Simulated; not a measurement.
# CH₅BFN: a spread of methods and bases, part 2 of 2

Gaussian basis; the settings change from run to run. Earlier steps stand in the parts before.

## 7. B3LYP5/aug-pcseg-2

This run has charge +1, multiplicity 2, restricted open-shell orbitals, atoms shaken by 0.03 Å, a point charge of 2.00 e beside it.

in.yaml

```yaml
crystal:
  periodic: [false, false, false]
  atoms:
    - {symbol: N, position_ang: [-0.635286, 0.935110, -0.904197]}
    - {symbol: B, position_ang: [0.497916, 0.453497, -0.150181]}
    - {symbol: C, position_ang: [0.316516, -0.882018, 0.712440]}
    - {symbol: F, position_ang: [-0.976960, -1.413829, 0.624544]}
    - {symbol: H, position_ang: [-0.552001, 1.698510, -1.432352]}
    - {symbol: H, position_ang: [-1.467928, 0.403452, -0.846589]}
    - {symbol: H, position_ang: [1.544098, 0.999921, -0.130695]}
    - {symbol: H, position_ang: [0.995721, -1.638974, 0.427028]}
    - {symbol: H, position_ang: [0.550010, -0.633523, 1.730615]}
basis:
  gaussian: {orbitals: aug-pcseg-2, point_charges: [{charge: 2.00, position_ang: [6.524, 0.287, -0.793]}]}
total_charge: 1
magnetization: {spin_polarized: false, initial_magnetization: 1}
hamiltonian: {xc: {name: B3LYP5}}
```

On the command line:

```
$ dft run in.yaml --threads 2 --pin off --events-out ev --progress --plain --max-ram 4352MiB
```

The log of the run, cut to the lines that bear on the results:

```text
Functional definition: B3LYP5
  name "B3LYP5"
  cite "Stephens, Devlin, Chabalowski & Frisch, J. Phys. Chem. 98, 11623 (1994) doi:10.1021/j100096a001"
  cite "Becke, Phys. Rev. A 38, 3098 (1988) doi:10.1103/PhysRevA.38.3098"
  cite "Lee, Yang & Parr, Phys. Rev. B 37, 785 (1988) doi:10.1103/PhysRevB.37.785"
  cite "Vosko, Wilk & Nusair, Can. J. Phys. 58, 1200 (1980) doi:10.1139/p80-159"
[...]
1088 factors; their error is unknown
[...]
mean field -5987.17453575 eV, -220.0246059360 hartree, gradient 1.1e-5 eV, S^2 0.750000; 6 other end points of the search recorded, 0 dependent functions left out
reference -5987.17479163 eV, -220.0246153395 hartree; 16, 15 occupied and 283, 284 virtual orbitals, 1088 factors
Total energy: -5987.17479163 eV, -220.0246153395 hartree
```

It took 78 s on 2 threads of Arm Neoverse V1, shared host; peak memory 1.4 GiB.

## 8. B97M-V/STO-3G

Set apart from the defaults: atoms shaken by 0.15 Å.

in.yaml

```yaml
crystal:
  periodic: [false, false, false]
  atoms:
    - {symbol: N, position_ang: [-0.837187, 0.758891, -0.780821]}
    - {symbol: B, position_ang: [0.410976, 0.596558, -0.047232]}
    - {symbol: C, position_ang: [0.256247, -1.057446, 0.887921]}
    - {symbol: F, position_ang: [-0.859467, -1.404084, 0.883061]}
    - {symbol: H, position_ang: [-0.669417, 1.690955, -1.418504]}
    - {symbol: H, position_ang: [-1.631501, 0.400018, -0.896148]}
    - {symbol: H, position_ang: [1.783862, 1.049387, -0.183637]}
    - {symbol: H, position_ang: [0.903104, -1.866824, 0.347202]}
    - {symbol: H, position_ang: [0.437431, -0.829304, 1.837653]}
basis:
  gaussian: {orbitals: STO-3G}
hamiltonian: {xc: {name: B97M-V}}
output: {forces: true}
```

Launched as before.

The log of the run, cut to the lines that bear on the results:

```text
Functional definition: B97M-V
  name "B97M-V"
  cite "Mardirossian & Head-Gordon, J. Chem. Phys. 142, 074111 (2015) doi:10.1063/1.4907719"
  cite "Becke, J. Chem. Phys. 107, 8554 (1997) doi:10.1063/1.475007"
  cite "Vydrov & Van Voorhis, J. Chem. Phys. 133, 244103 (2010) doi:10.1063/1.3521275"
  # Of w^i u^j: cxij and so on, Table III.
[...]
  gx(w, u) = cx00 + cx01*u + cx02*u^2 + (cx10 + cx11*u)*w
  gss(w, u) = css00 + css02*u^2 + css10*w + (css32*w^3 + css42*w^4)*u^2
  gos(w, u) = cos00 + cos01*u + cos03*u^3 + cos10*w + cos32*w^3*u^2
[...]
      + integral(e_c_pw_mod_opposite_spin*gos(b97_w_opposite, b97_u_opposite)) + vv10(b, c)
348 factors; integrals over basis functions are off by at most 7.1e-5 eV
[...]
mean field -5916.17859479 eV, -217.4155532286 hartree, gradient 8.7e-5 eV, S^2 0.000000; 0 other end points of the search recorded, 0 dependent functions left out
[...]
Total energy: -5916.17862569 eV, -217.4155543640 hartree
Atom 0 at    -0.837187     0.758891    -0.780821 Å, force    17.057376    11.066720     0.082947 eV/Å
Atom 1 at     0.410976     0.596558    -0.047232 Å, force     1.032541    -4.711899     0.133326 eV/Å
Atom 2 at     0.256247    -1.057446     0.887921 Å, force    15.714125     7.065734    -7.271343 eV/Å
Atom 3 at    -0.859467    -1.404084     0.883061 Å, force   -20.327722    -6.426775    -1.208920 eV/Å
Atom 4 at    -0.669417     1.690955    -1.418504 Å, force    -1.778335    -3.263149     1.610266 eV/Å
Atom 5 at    -1.631501     0.400018    -0.896148 Å, force   -11.328003    -5.693187    -0.974405 eV/Å
Atom 6 at     1.783862     1.049387    -0.183637 Å, force    -4.896050    -0.462065     0.083399 eV/Å
Atom 7 at     0.903104    -1.866824     0.347202 Å, force     0.567916     1.341337     1.195863 eV/Å
Atom 8 at     0.437431    -0.829304     1.837653 Å, force     3.958151     1.083284     6.348867 eV/Å
Dipole moment:    -0.268180     0.256297    -0.225205 e Å
```

Run time: 2.8 s. Hardware: 2 threads of Arm Neoverse V1, shared host; peak memory 0.36 GiB.

Largest force 21.354 eV/Å, dipole 2.08 D.

## 9. HF/def2-SVPD

Options: a grid of angular degree 47, finite nuclei, the search for lower states set to off.

in.yaml

```yaml
crystal:
  periodic: [false, false, false]
  atoms:
    - {symbol: N, position_ang: [-0.610782, 0.911726, -0.880553]}
    - {symbol: B, position_ang: [0.461967, 0.438533, -0.148352]}
    - {symbol: C, position_ang: [0.295685, -0.866155, 0.713084]}
    - {symbol: F, position_ang: [-0.990557, -1.405981, 0.617997]}
    - {symbol: H, position_ang: [-0.581079, 1.736622, -1.452864]}
    - {symbol: H, position_ang: [-1.499585, 0.437189, -0.874353]}
    - {symbol: H, position_ang: [1.512306, 1.015731, -0.167145]}
    - {symbol: H, position_ang: [1.005023, -1.642954, 0.400807]}
    - {symbol: H, position_ang: [0.495623, -0.671112, 1.774279]}
basis:
  gaussian: {orbitals: def2-SVPD, final_grid: {core_spheres: 20, valence_spheres: 16, degree: 47}, nuclear_model: gaussian}
hamiltonian: {xc: {name: HF}}
scf: {lower_state_search: off}
output: {forces: true}
```

Launched as before.

The log of the run, cut to the lines that bear on the results:

```text
Functional definition: HF
  name "HF"
  cite "Fock, Z. Phys. 61, 126 (1930) doi:10.1007/BF01340294"
  parent pbe
[...]
1211 factors; integrals over basis functions are off by at most 1.1e-3 eV
[...]
mean field -5965.76064032 eV, -219.2376597939 hartree, gradient 1.9e-6 eV, S^2 0.000000; 0 other end points of the search recorded, 0 dependent functions left out
[...]
reference -5965.76064032 eV, -219.2376597939 hartree; 16, 16 occupied and 107, 107 virtual orbitals, 1211 factors
Total energy: -5965.76064032 eV, -219.2376597939 hartree
Atom 0 at    -0.610782     0.911726    -0.880553 Å, force    -0.531063     0.246941    -0.371849 eV/Å
Atom 1 at     0.461967     0.438533    -0.148352 Å, force    -0.030415     0.234818    -0.175545 eV/Å
Atom 2 at     0.295685    -0.866155     0.713084 Å, force    -0.125309    -0.607982     0.383675 eV/Å
Atom 3 at    -0.990557    -1.405981     0.617997 Å, force     0.517952     0.213033     0.041426 eV/Å
Atom 4 at    -0.581079     1.736622    -1.452864 Å, force    -0.012041    -0.364606     0.253146 eV/Å
Atom 5 at    -1.499585     0.437189    -0.874353 Å, force     0.389028     0.232791    -0.020405 eV/Å
Atom 6 at     1.512306     1.015731    -0.167145 Å, force     0.087130    -0.001776     0.033006 eV/Å
Atom 7 at     1.005023    -1.642954     0.400807 Å, force    -0.184830     0.094451     0.029158 eV/Å
Atom 8 at     0.495623    -0.671112     1.774279 Å, force    -0.110452    -0.047670    -0.172611 eV/Å
Dipole moment:     0.128543     0.270696    -0.143782 e Å
Checks for a lower state left out: stability, starts, cluster_reference, orbital_swaps, neighbouring_geometries, increment
```

Run time: 1.4 s. Hardware: 2 threads of Arm Neoverse V1, shared host; peak memory 0.36 GiB.

Largest force 0.730 eV/Å, dipole 1.60 D.

## 10. CAM-B3LYP/aug-cc-pVTZ

Set apart from the defaults: atoms shaken by 0.08 Å, finite nuclei, D4 dispersion.

in.yaml

```yaml
crystal:
  periodic: [false, false, false]
  atoms:
    - {symbol: N, position_ang: [-0.640731, 0.958899, -0.849928]}
    - {symbol: B, position_ang: [0.517538, 0.506331, -0.087652]}
    - {symbol: C, position_ang: [0.255789, -0.789350, 0.598553]}
    - {symbol: F, position_ang: [-0.863610, -1.584072, 0.555912]}
    - {symbol: H, position_ang: [-0.517837, 1.784348, -1.401770]}
    - {symbol: H, position_ang: [-1.475353, 0.411087, -0.872614]}
    - {symbol: H, position_ang: [1.506443, 1.045875, -0.193487]}
    - {symbol: H, position_ang: [0.961603, -1.543437, 0.465227]}
    - {symbol: H, position_ang: [0.382876, -0.622176, 1.735530]}
basis:
  gaussian: {orbitals: aug-cc-pVTZ, nuclear_model: gaussian}
hamiltonian: {xc: {name: CAM-B3LYP}, dispersion: d4}
```

Same command.

The log of the run, cut to the lines that bear on the results:

```text
Functional definition: CAM-B3LYP
  name "CAM-B3LYP"
  cite "Yanai, Tew & Handy, Chem. Phys. Lett. 393, 51 (2004) doi:10.1016/j.cplett.2004.06.011"
  cite "Iikura, Tsuneda, Yanai & Hirao, J. Chem. Phys. 115, 3540 (2001) doi:10.1063/1.1383587"
  cite "Becke, Phys. Rev. A 38, 3098 (1988) doi:10.1103/PhysRevA.38.3098"
  cite "Lee, Yang & Parr, Phys. Rev. B 37, 785 (1988) doi:10.1103/PhysRevB.37.785"
  cite "Vosko, Wilk & Nusair, Can. J. Phys. 58, 1200 (1980) doi:10.1139/p80-159"
[...]
  # Exact exchange under (alpha + beta erf(omega r))/r, Becke's under what is left of 1/r.
[...]
1163 factors; their error is unknown
482 factors; integrals over basis functions are off by at most 3.0e-5 eV
[...]
mean field -6002.02417040 eV, -220.5703199443 hartree, gradient 6.9e-5 eV, S^2 0.000000; 0 other end points of the search recorded, 0 dependent functions left out
reference -6002.02430541 eV, -220.5703249057 hartree; 16, 16 occupied and 283, 283 virtual orbitals, 1163 factors
Total energy: -6002.11955992 eV, -220.5738254445 hartree
```

Wall time 7.5 s (2 threads of Arm Neoverse V1, shared host); peak memory 0.76 GiB.

## 11. All runs side by side

```csv
level,charge,multiplicity,geometry,functions,energy (eV),time
B97M-V/6-31++G**,-1,2,shaken,106,-5998.298,63 s
SVWN5/pcseg-2,0,1,relaxed,190,-5957.649,1.6 s
RPBE/aug-cc-pVDZ,0,1,relaxed,137,-6004.047,4.4 s
PBEsol/def2-mTZVPP,0,1,shaken,111,-5970.333,2.5 s
PBEsol/def2-SVP,1,2,shaken,81,-5951.394,2.6 s
B3LYP5/aug-pcseg-2,1,2,"shaken, point charge",299,-5987.175,78 s
B97M-V/STO-3G,0,1,shaken,25,-5916.179,2.8 s
HF/def2-SVPD,0,1,relaxed,123,-5965.761,1.4 s
CAM-B3LYP/aug-cc-pVTZ,0,1,shaken,299,-6002.120,7.5 s
```

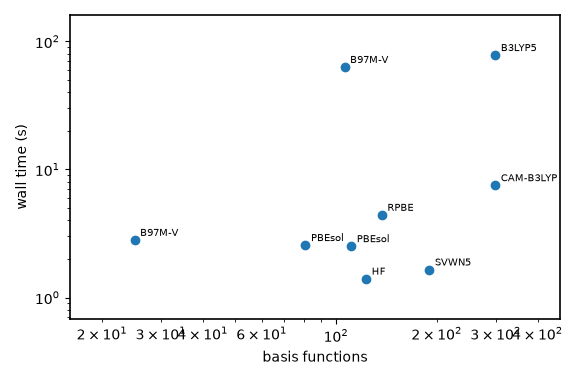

Wall time against the number of basis functions (shared host).

## 12. What came out

What follows sums up all 2 parts.

| quantity | value |
| --- | --- |
| runs | 9 |
| quickest | HF/def2-SVPD, 1.4 s |
| slowest | B3LYP5/aug-pcseg-2, 78 s |
| spread of total energies, same state and geometry | 46.4 eV |
| dipole, same state and geometry | 1.44 to 1.60 D |

What this shows: B3LYP5/aug-pcseg-2 took 56 times as long as HF/def2-SVPD. The jobs differ in tasks and options as well as level. Total energies at one charge and spin differ by 46 eV between levels, so only differences within one level mean anything. At the PBE0-D4/def2-TZVP geometry and in the same state, runs without warnings or point charges leave forces up to 1.26 eV/Å (RPBE/aug-cc-pVDZ), against 21.4 eV/Å where the atoms were moved. At that geometry and state the dipole changes by 11 % between the lowest and highest value.
